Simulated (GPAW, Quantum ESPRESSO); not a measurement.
Consider ZnO (zincite, P6_3mc).

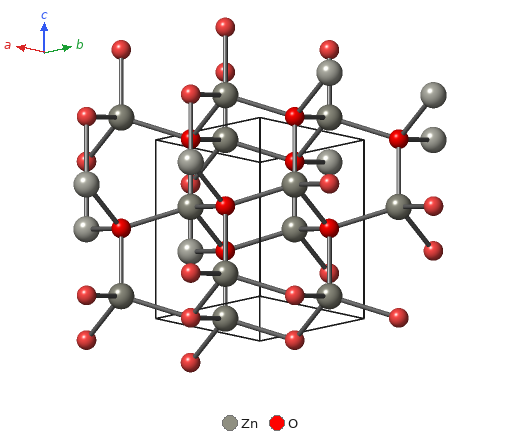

The structure (zinc grey, oxygen red). 2×2×1 cells are drawn. Some periodic images of atoms are drawn too.

```
Zn O
1.0
     3.24931    0.00000    0.00000
    -1.62465    2.81398    0.00000
     0.00000    0.00000    5.20571
Zn O
2 2
Cartesian
  1.6247 0.9380 0.0000
  0.0000 1.8760 2.6029
  0.0000 1.8760 4.5759
  1.6247 0.9380 1.9730
```

Absorber: atom 1, with 4 O at 1.97 Å (tetrahedral, site symmetry 3m). Method: Quantum ESPRESSO XSpectra, PBE, full core hole (charged cell), 32-atom cell with 7.7 Å between holes, 3×3×3 k points, dipole transitions, Lorentzian half width 0.83 eV up to 4 eV, rising linearly to 1.75 eV at 25 eV (not a setting of the program: the run's 0.4 eV curve was folded afterwards with a further Lorentzian).

Question: What does the Zn K edge look like?

Main maxima up to 30 eV above the zero (height): 10.5 eV (1.75) and 21.3 eV (1.12). A K edge sees empty p states on the absorber. 

The Zn K spectrum (energy from the lowest empty level; intensity scaled to a mean of 1 over the first 20 eV; folded afterwards to Lorentzian half width 0.83 eV up to 4 eV, rising linearly to 1.75 eV at 25 eV; the points at xe0, where the cut of filled states can leave a spike, are interpolated; polarised curves are means over the symmetry-equivalent atoms):

```
E (eV)  isotropic  ε ⊥ c  ε ∥ c
  -2.0       0.07   0.07   0.07
  -0.5       0.09   0.09   0.09
   1.0       0.14   0.14   0.14
   2.5       0.28   0.29   0.28
   4.0       0.67   0.68   0.66
   5.5       1.06   1.05   1.08
   7.0       1.27   1.16   1.48
   8.5       1.40   1.29   1.61
  10.0       1.73   1.89   1.39
  11.5       1.67   1.95   1.12
  13.0       1.27   1.27   1.26
  14.5       1.04   0.87   1.38
  16.0       0.83   0.75   0.98
  17.5       0.82   0.77   0.93
  19.0       0.95   0.91   1.02
  20.5       1.09   1.07   1.14
  22.0       1.10   1.13   1.04
  23.5       1.01   1.07   0.88
  25.0       0.94   1.00   0.83
  26.5       0.86   0.87   0.84
  28.0       0.85   0.83   0.90
  29.5       0.86   0.84   0.88
  31.0       0.82   0.83   0.78
```

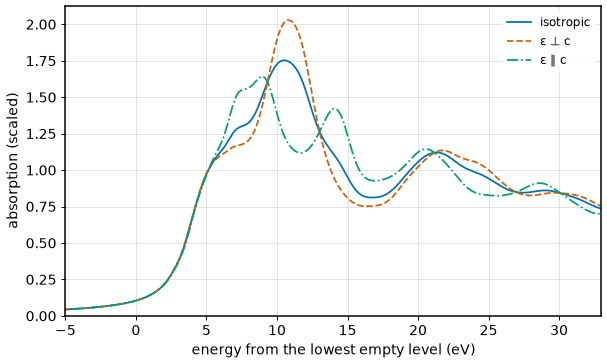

The Zn K edge.

Lifetime broadening is put in by hand, and intensities beyond about 20 eV depend on it and on the partial waves. The structure is a published determination, not relaxed.

What the underlying runs cost (PBE, ZnO, cutoff 62 Ry), all on 4 MPI ranks of Arm Neoverse V1, shared host:

| program | run | atoms | k-mesh | core hole | wall time |
| --- | --- | --- | --- | --- | --- |
| Quantum ESPRESSO's pw.x | SCF | 4 | 9×9×5 | – | 23 s |
| Quantum ESPRESSO's pw.x | SCF | 32 | 3×3×3 | FCH | 16 min |
| Quantum ESPRESSO's xspectra.x | absorption spectrum | 32 | 3×3×3 | FCH | 14 min |

Each time is that of one step. Some steps read the files of earlier runs, which need not all be listed here.

[Banner, clock and machine lines of the logs are left out without a mark of their own.]

[Logs are printed without paths, hosts, clocks, repeated set-up lines and the standing remarks that a program may print on its own settings, such as how far it seeks lower states.]

[Hosts, paths, dates, database ids (printed as entryN), source tags and the programs' standing remarks are cut or masked in the printed files.]

[Lists of maxima count a maximum above −3 eV only where it reaches 4 % of the highest in the window and stands out from its surroundings by 2 % of it (1.5 % where it reaches 55 %); shoulders and weaker maxima are passed over, and of the rest the first, up to two pre-edge ones and the few strongest are named.]

[This study's Quantum ESPRESSO runs used version 7.5.]
